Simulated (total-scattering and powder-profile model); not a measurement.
# Distances between atoms in MnGe: the function G(r)

MnGe, cubic, space group P2₁3 (No. 198), with a = 4.725 Å (computed by DFT). G(r) = 4πr(ρ(r) − ρ₀) was simulated for X-rays from the atoms' positions and thermal motion, cut at Q = 22 Å⁻¹ as a measurement would be.

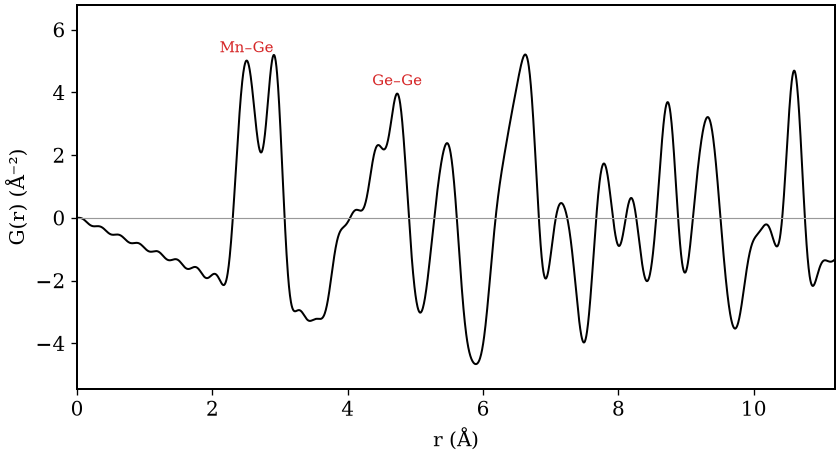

The first peak, at 2.51 Å, comes from Mn–Ge pairs: in the structure Mn has four Ge neighbours at 2.41 to 2.47 Å. Mn–Ge pairs at 2.65 Å lie under the same peak or beside it. Next come Mn–Mn pairs at 2.90 Å and Ge–Ge pairs at 2.93 Å. Below the first distance there are no pairs, so G(r) falls along −4πρ₀r, here with ρ₀ = 0.076 atoms/Å³; the ripples on that line and between the peaks come from the cut at Q = 22 Å⁻¹.
